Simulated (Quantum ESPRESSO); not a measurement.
# SrFeO3: energy against a fixed spin moment, part 2 of 2

How stiff is the total moment of SrFeO3, and does E(M) have further minima?

Quantum ESPRESSO 7.5; PBE with U = 5.62 eV on Fe d (ortho-atomic projectors); plane waves with GBRV 1.5 PBE potentials, no spin-orbit coupling.

So far, absolute magnetization (μB): step 2 (No moment imposed) 4.41; step 3 (moment fixed at 0 μB) 0.31; step 4 (moment fixed at 0.56 μB) 1.22.

## (5) Moment fixed at 1.119 μB

The input, pw.in:

```
&CONTROL
  calculation = 'scf'
  prefix = 'pwscf'
  outdir = './tmp'
  pseudo_dir = './pseudo'
  disk_io = 'nowf'
  tprnfor = .true.
  tstress = .true.
/
&SYSTEM
  ibrav = 0
  celldm(1) = 8
  nat = 5
  ntyp = 3
  ecutwfc = 40
  ecutrho = 280
  nbnd = 35
  occupations = 'smearing'
  smearing = 'fd'
  degauss = 0.00999582
  nspin = 2
  starting_magnetization(1) = 0
  starting_magnetization(2) = 0.0699
  starting_magnetization(3) = 0
  tot_magnetization = 1.119
/
&ELECTRONS
  conv_thr = 1d-08
  electron_maxstep = 150
  mixing_beta = 0.3
/
ATOMIC_SPECIES
Sr     87.6200 sr_pbe_v1.uspp.F.UPF
Fe     55.8450 fe_pbe_v1.5.uspp.F.UPF
O      15.9990 o_pbe_v1.2.uspp.F.UPF
CELL_PARAMETERS alat
   0.9044261814408    0.0000000000000    0.0000000000000
   0.0000000000000    0.9044261814408    0.0000000000000
   0.0000000000000    0.0000000000000    0.9044261814408
ATOMIC_POSITIONS crystal
Sr      0.0000000000    0.0000000000    0.0000000000
Fe      0.5000000000    0.5000000000    0.5000000000
O       0.0000000000    0.5000000000    0.5000000000
O       0.5000000000    0.0000000000    0.5000000000
O       0.5000000000    0.5000000000    0.0000000000
K_POINTS automatic
6 6 6 0 0 0
HUBBARD {ortho-atomic}
U Fe-3d 5.6200
```

The run is started by

```
$ OMP_NUM_THREADS=1 mpirun -n 2 pw.x -nk 2 -in pw.in > pw.out
```

The log of the run:

```text
     [... lines left out ...]
Program PWSCF v.7.5 starts
     [... lines left out ...]
     number of atoms/cell      =            5
     [... lines left out ...]
     number of electrons       =        44.00 (up:  22.56, down:  21.44)
     number of Kohn-Sham states=           35
     kinetic-energy cutoff     =      40.0000  Ry
     charge density cutoff     =     280.0000  Ry
     scf convergence threshold =      1.0E-08
     [... lines left out ...]
     48 Sym. Ops., with inversion, found
     [... lines left out ...]
     number of k points=    20  Fermi-Dirac smearing, width (Ry)=  0.0100
     [... lines left out ...]
     iteration # 15     ecut=    40.00 Ry     beta= 0.30
     [... lines left out ...]
     Magnetic moment per site  (integrated on atomic sphere of radius R)
     atom   1 (R=0.264)  charge=  7.5348  magn=  0.0102
     atom   2 (R=0.187)  charge= 12.8954  magn=  1.1190
     atom   3 (R=0.187)  charge=  5.2555  magn= -0.0317
     atom   4 (R=0.187)  charge=  5.2555  magn= -0.0317
     atom   5 (R=0.187)  charge=  5.2555  magn= -0.0317
     [... lines left out ...]
     Tr[ns(  2)] (up, down, total) =   3.63046  2.43212  6.06258
     [... lines left out ...]
     the spin up/dw Fermi energies are    10.0199   10.8815 ev
!    total energy              =    -417.27588279 Ry
     estimated scf accuracy    <          3.6E-09 Ry
     smearing contrib. (-TS)   =      -0.02092489 Ry
     [... lines left out ...]
     total magnetization       =     1.12 Bohr mag/cell
     absolute magnetization    =     1.43 Bohr mag/cell
     convergence has been achieved in  15 iterations
     [... lines left out ...]
     Total force =     0.000000     Total SCF correction =     0.000000
     [... lines left out ...]
          total   stress  (Ry/bohr**3)                   (kbar)     P=        1.53
     [... lines left out ...]
```

Wall time 52 s (2 MPI ranks of AMD EPYC 7R43, shared host); peak memory 0.32 GiB.

Read from the output:

* magnetization: 1.119 μB
* absolute magnetization: 1.429 μB
* half the difference of the two Fermi energies: -430.8 meV
* largest moment: 1.119 μB

## (6) E(M)

The runs not shown differ in the target, the start and the number of states alone. The point at 4.15 μB is the free run, entered with slope zero.

The energy over the lowest by total spin moment:

```
total spin moment (μB a cell)  energy over the lowest (meV a cell)
                         0.00                                 2827
                         0.56                                 2677
                         1.12                                 2448
                         1.68                                 2195
                         2.24                                 1661
                         2.80                                 1095
                         3.36                                  559
                         3.92                                 65.6
                         4.15                                    0
                         4.48                                 36.0
                         5.04                                  270
                         5.60                                  696
```

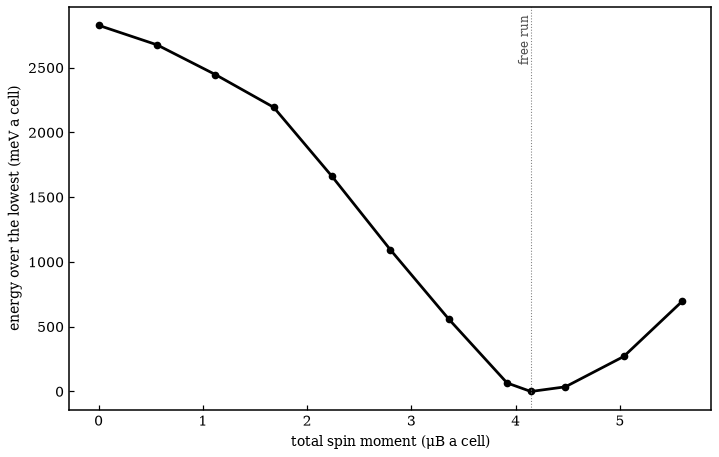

Energy over the lowest, plotted against total spin moment.

Table of dE/dM by total spin moment:

```
total spin moment (μB a cell)  dE/dM (meV/μB)
                         0.00           -63.7
                         0.56            -372
                         1.12            -431
                         1.68            -636
                         2.24           -1056
                         2.80            -965
                         3.36            -950
                         3.92            -725
                         4.15               0
                         4.48             208
                         5.04             615
                         5.60             913
```

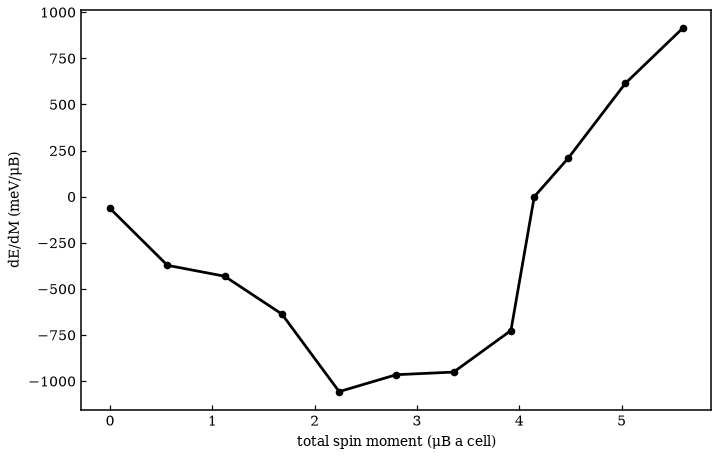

dE/dM against total spin moment.

Largest site moment against total spin moment:

```
total spin moment (μB a cell)  largest site moment (μB)
                         0.00                     0.138
                         0.56                     0.805
                         1.12                      1.12
                         1.68                      1.80
                         2.24                      2.60
                         2.80                      2.95
                         3.36                      3.30
                         3.92                      3.58
                         4.15                      3.63
                         4.48                      3.67
                         5.04                      3.77
                         5.60                      3.88
```

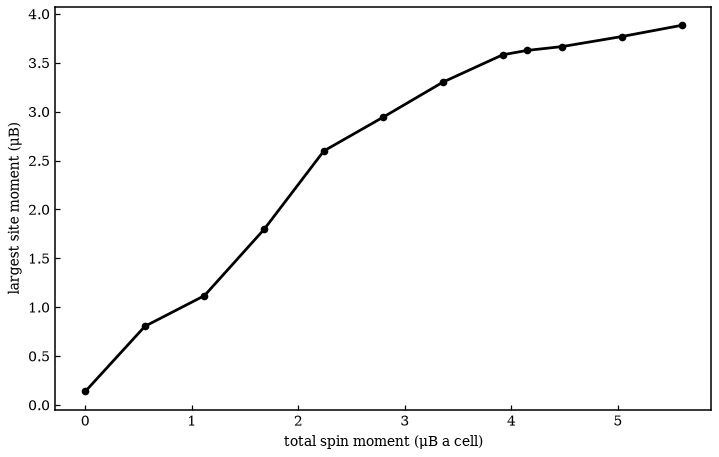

Largest site moment against total spin moment.

## (7) What came out

```json
{"moment of the free run": "4.15 μB a cell", "energy at zero total moment, compensated": "2827 meV a cell over the lowest", "ΔE/ΔM² from the lowest point to 4.48 and to 3.92 μB": "328 and 1265 meV/μB²"}
```

In words: At zero total moment the cell is still polarised: the largest site moment is 0.14 μB and the absolute magnetization 0.31 μB. The points show one minimum alone. The cell holds one seeded atom, so opposed orders, which may lie lower, cannot form in it. Energies are free energies at an electronic temperature of 1580 K, which lowers moments and differences where the moments are itinerant. The smearing term is large for its width, so states at the Fermi level are partly filled: at this level the cell is a metal or has a gap of a few widths at most.

[Logs and program files are shortened in this print: banners, set-up blocks, solver, clock and traceback lines can be left out without a mark of their own.]

[Logs are printed without paths, hosts, clocks, repeated set-up lines and the standing remarks that a program may print on its own settings, such as how far it seeks lower states.]

[Hosts, paths, dates, database ids (printed as entryN), source tags and the programs' standing remarks are cut or masked in the printed files.]

[Where a cell is said to come from a database of computed structures, the database is the Materials Project.]
